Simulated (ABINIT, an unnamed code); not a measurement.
Two runs on CaS (Oldhamite).

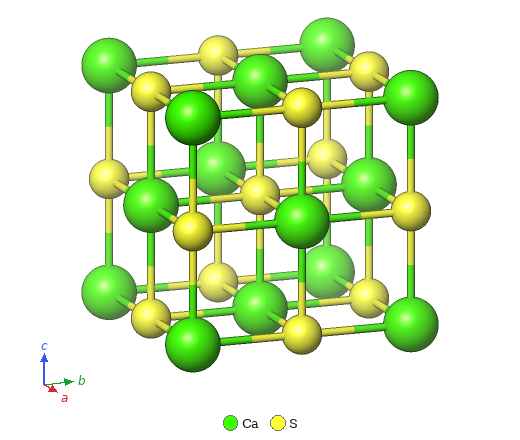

The structure (calcium green, sulfur yellow). Some periodic images of atoms are drawn too.

The database entry behind the starting cell differs from later determinations by our own check (0.1 to 0.3 % short, probably kX units), so it need not match the best structure at ambient conditions.

Symmetry: Fm-3m, No. 225, cubic system. The conventional cell has a = 5.686 Å, b = 5.686 Å, c = 5.686 Å, α = 90.00°, β = 90.00°, γ = 90.00°. Nearest to Ca lie 6 S at 2.84 Å. Nearest to S lie 6 Ca at 2.84 Å. Farther neighbours and most contacts between anions are not listed.

```
Ca S
1.0
     0.00000    2.84300    2.84300
     2.84300    0.00000    2.84300
     2.84300    2.84300    0.00000
Ca S
1 1
Direct
  0.00000 0.00000 0.00000
  0.50000 0.50000 0.50000
```

The cell and positions come from the Crystallography Open Database and are kept as given unless a step says otherwise.

The first (ABINIT, G0W0 on PBE, norm-conserving files, 6×6×6 mesh, 348 bands, screening to 283 eV, Godby-Needs plasmon pole) moved the gap on the mesh from 2.35 eV to 4.31 eV.

What gap does the second give (ABINIT, G0W0 on PBE, norm-conserving files, 6×6×6 mesh, 348 bands, screening to 283 eV, Hybertsen-Louie plasmon pole)?

4.37 eV, that is +0.06 eV from the first. These two treatments agree here; that need not hold for other pole counts or grids.

In the G0W0 run levels were corrected at 2 k points alone, so a gap called «on the mesh» is the least over those, and an edge elsewhere would be missed.

Wall times in the study that this comes from, which may hold more runs than are used here (ABINIT, PBE, CaS, 2 atoms, k-mesh 6×6×6, cutoff 28 Ha), all on 4 MPI ranks of Intel Xeon Platinum 8488C (Sapphire Rapids), shared host:

| run | bands | screening cutoff | frequencies | runs | wall time |
| --- | --- | --- | --- | --- | --- |
| SCF | – | – | – | 1 | 6 s |
| states at fixed density | 850 | – | – | 1 | 31 s |
| screening | 348 | 10.4 Ha | plasmon pole | 1 | 11 min |
| G0W0 self-energy | 348 | 10.4 Ha | plasmon pole | 2 | 3.3 min each |

Each time is that of one step. Some steps read the files of earlier runs, which need not all be listed here.

[Paths, hosts, dates, memory and timing lines, banners, echoed tables and standing remarks are left out of the program output.]

[Logs are printed without paths, hosts, clocks, repeated set-up lines and the standing remarks that a program may print on its own settings, such as how far it seeks lower states.]

[Runs of the session that timed out or met a known fault of the program may be left out.]

[Hosts, paths, dates, database ids (printed as entryN), source tags and the programs' standing remarks are cut or masked in the printed files.]

[G0W0 gaps are taken among the corrected bands and points alone; a level outside them can change the order at an edge.]

[Where the unnamed code stands beside ABINIT at settings called matched, ABINIT's density can come from a denser mesh and the files from another edition; pairs whose starting gaps differed by over 0.03 eV were left out, so agreement reads better than it is.]
